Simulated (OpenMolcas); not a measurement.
Run report: Cu³⁺, multiconfigurational calculation

Cu³⁺, among 6 point charges of −2.2 e at 1.92 Å, octahedron (Oh), whose field is part of the energies. Computed at this level: state-averaged SS-CASPT2, IPEA shift 0.25, imaginary shift 0.1 hartree, closed shells 3s 3p correlated, active space 8 electrons in the shell 3d, basis ANO-RCC-VTZP, DKH2 scalar Hamiltonian, spin-orbit coupling by RASSI with atomic mean-field integrals (OpenMolcas).

### Input
```
&GATEWAY
Coord
1

Cu 0.0 0.0 0.0
Basis=ANO-RCC-VTZP
Group=XYZ
NoMove
AngMom=0.0 0.0 0.0
AMFI
XField
3 Angstrom 0
1.920000 0.000000 0.000000 -2.200000
0.000000 1.920000 0.000000 -2.200000
0.000000 0.000000 1.920000 -2.200000
&SEWARD
&RASSCF
FileOrb=start.orb
Symmetry=1
Spin=3
nActEl=8 0 0
Inactive=3 6
Ras2=5 0
CIRoot=10 10 1
SDav=10
CIMx=300
Iter=120 100
PrWF=0.3
OrbListing=Nothing
MaxOrb=0
>>> COPY $Project.JobIph JOB001
&RASSCF
FileOrb=start.orb
Symmetry=1
Spin=1
nActEl=8 0 0
Inactive=3 6
Ras2=5 0
CIRoot=15 15 1
SDav=15
CIMx=300
Iter=120 100
PrWF=0.3
OrbListing=Nothing
MaxOrb=0
>>> COPY $Project.JobIph JOB002
&RASSI
NrOfJobIphs=2 10 15
1 2 3 4 5 6 7 8 9 10
1 2 3 4 5 6 7 8 9 10 11 12 13 14 15
IphNames
JOB001
JOB002
EJob
SpinOrbit
DIPRint=1.0
SOCoupling=1000.0
Subsets=2
Property=9
'ANGMOM' 1 'ANGMOM' 2 'ANGMOM' 3 'MLTPL  1' 1 'MLTPL  1' 2 'MLTPL  1' 3
'AMFI' 1 'AMFI' 2 'AMFI' 3
SOProperty=3
'ANGMOM' 1 'ANGMOM' 2 'ANGMOM' 3
>>> COPY JOB001 $Project.JobIph
&CASPT2
Multistate=10 1 2 3 4 5 6 7 8 9 10
NoMult
Frozen=2 3
IPEA=0.25
Imaginary=0.1
MaxIter=60
WThr=0.0 0.3 0.05
PrWF=0.5
NoMix
>>> COPY JOB002 $Project.JobIph
&CASPT2
Multistate=15 1 2 3 4 5 6 7 8 9 10 11 12 13 14 15
NoMult
Frozen=2 3
IPEA=0.25
Imaginary=0.1
MaxIter=60
WThr=0.0 0.3 0.05
PrWF=0.5
NoMix
```

The file start.orb holds starting orbitals from an earlier step. A driver script formed the levels outside the program, from RASSI's spin-orbit matrix and the CASPT2 energies (for multi-state variants, the effective Hamiltonian), averaged over the components of each term or state. The log and the time are those of the CASPT2 step.

Launched with:
```bash
OMP_NUM_THREADS=1 MOLCAS_MEM=1689 MOLCAS_PROJECT=a pymolcas a.inp > a.log  # once for each step of the input, in one work folder
```

### Output (extracts)
```
--- CASPT2 ---
Orbital specifications:
      -----------------------

      Symmetry species                           1   2
                                                ag  au
      Frozen orbitals                            2   3
      Inactive orbitals                          1   3
      Active orbitals                            5   0
      Secondary orbitals                        22  23
      Deleted orbitals                           0   0
      Number of basis functions                 30  29
Type of calculation                        SS-CASPT2
      Fock operator                              state-specific
      IPEA shift                                 0.25
      Real shift                                 0.00
      Imaginary shift                            0.10
      The input orbitals will be transformed to quasi-canonical
Reference energy:       -1661.9161863104
      E2 (Non-variational):      -0.6069455430
      Shift correction:          -0.0000627966
      E2 (Variational):          -0.6070083396
      Total energy:           -1662.5231946501
      Residual norm:              0.0000000314
      Reference weight:           0.94971
      Contributions to the CASPT2 correlation energy
      Active & Virtual Only:         -0.2532796346
      One Inactive Excited:          -0.2685657071
      Two Inactive Excited:          -0.0851002013
Reference energy:       -1661.9040963289
      E2 (Non-variational):      -0.6071749391
      Shift correction:          -0.0000636189
      E2 (Variational):          -0.6072385579
      Total energy:           -1662.5113348868
      Residual norm:              0.0000000593
      Reference weight:           0.94962
      Contributions to the CASPT2 correlation energy
      Active & Virtual Only:         -0.2533914120
      One Inactive Excited:          -0.2686517161
      Two Inactive Excited:          -0.0851318109
::    CASPT2 Root  1     Total energy:  -1662.52319465
::    CASPT2 Root  2     Total energy:  -1662.51133489
::    CASPT2 Root  3     Total energy:  -1662.51131249
::    CASPT2 Root  4     Total energy:  -1662.51002500
::    CASPT2 Root  5     Total energy:  -1662.50203262
::    CASPT2 Root  6     Total energy:  -1662.50130771
::    CASPT2 Root  7     Total energy:  -1662.50116665
::    CASPT2 Root  8     Total energy:  -1662.42554686
::    CASPT2 Root  9     Total energy:  -1662.42586553
::    CASPT2 Root 10     Total energy:  -1662.42549147
--- CASPT2 ---
Orbital specifications:
      -----------------------

      Symmetry species                           1   2
                                                ag  au
      Frozen orbitals                            2   3
      Inactive orbitals                          1   3
      Active orbitals                            5   0
      Secondary orbitals                        22  23
      Deleted orbitals                           0   0
      Number of basis functions                 30  29
Type of calculation                        SS-CASPT2
      Fock operator                              state-specific
      IPEA shift                                 0.25
      Real shift                                 0.00
      Imaginary shift                            0.10
      The input orbitals will be transformed to quasi-canonical
Reference energy:       -1661.8230152744
      E2 (Non-variational):      -0.6254281975
      Shift correction:          -0.0000679017
      E2 (Variational):          -0.6254960992
      Total energy:           -1662.4485113736
      Residual norm:              0.0000002293
      Reference weight:           0.94680
      Contributions to the CASPT2 correlation energy
      Active & Virtual Only:         -0.2625322568
      One Inactive Excited:          -0.2696501445
      Two Inactive Excited:          -0.0932457962
Reference energy:       -1661.8230152744
      E2 (Non-variational):      -0.6254057917
      Shift correction:          -0.0000678997
      E2 (Variational):          -0.6254736915
      Total energy:           -1662.4484889659
      Residual norm:              0.0000002607
      Reference weight:           0.94681
      Contributions to the CASPT2 correlation energy
      Active & Virtual Only:         -0.2625148015
      One Inactive Excited:          -0.2696451752
      Two Inactive Excited:          -0.0932458151
::    CASPT2 Root  1     Total energy:  -1662.44851137
::    CASPT2 Root  2     Total energy:  -1662.44848897
::    CASPT2 Root  3     Total energy:  -1662.44045794
::    CASPT2 Root  4     Total energy:  -1662.44069077
::    CASPT2 Root  5     Total energy:  -1662.44061451
::    CASPT2 Root  6     Total energy:  -1662.39951889
::    CASPT2 Root  7     Total energy:  -1662.39198433
::    CASPT2 Root  8     Total energy:  -1662.39249470
::    CASPT2 Root  9     Total energy:  -1662.39246388
::    CASPT2 Root 10     Total energy:  -1662.39038455
::    CASPT2 Root 11     Total energy:  -1662.39037649
::    CASPT2 Root 12     Total energy:  -1662.38734418
::    CASPT2 Root 13     Total energy:  -1662.38787552
::    CASPT2 Root 14     Total energy:  -1662.38737931
::    CASPT2 Root 15     Total energy:  -1662.23335622
```

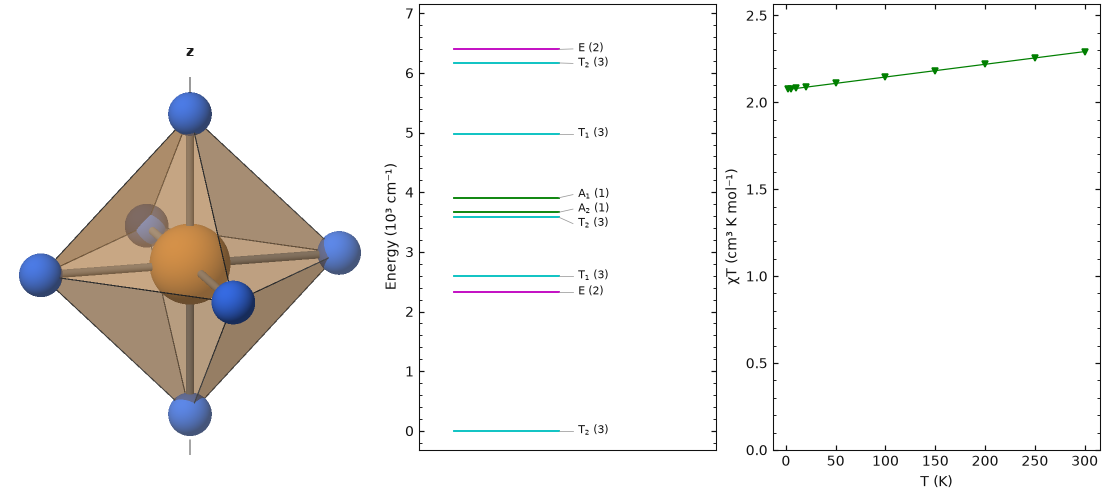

Cu³⁺ (3d⁸) among 6 point charges of −2.2 e at 1.92 Å, arranged as: octahedron (Oh), with its levels and susceptibility. Labels give the representation in O, Td, D4 or D3 as the site allows (double group for half-integer spin) where it could be assigned and, in brackets, the degeneracy; spin-free states, where drawn, share the zero of the spin-orbit levels. Powder susceptibility by Van Vleck's formula. The ground level is T₂, 3-fold degenerate, 100 % from states of spin multiplicity 3. The next level lies at 2,330 cm⁻¹ (E). χT is 2.07 cm³ K mol⁻¹ at 2 K and 2.29 at 300 K, an effective moment of 4.28 μB.

### Summary

| quantity | value |
| --- | --- |
| outcome | converged; degenerate states are split by up to 287 cm⁻¹ |
| energy of the lowest spin-free term | −1662.52319 hartree |
| energy of the lowest spin-orbit level | −1662.52556 hartree |
| CASPT2 correlation energy | −0.6070 hartree |
| largest spread among components of a term | 287.5 cm⁻¹ |
| lowest reference weight | 0.942 |
| hardware | 1 thread of Arm Neoverse V2, 24 GiB of memory available, shared host |
| wall time | 2.4 s |
| peak memory | 0.35 GiB |

### Notes

The components of ³T2, which symmetry makes degenerate, are split by 287 cm⁻¹ in CASPT2, and those of 5 more by over 50 cm⁻¹. This is an artefact; the levels of such states rest on averages and are uncertain by about as much. Caveats: point charges lack covalency, field too small at true ligand charges.
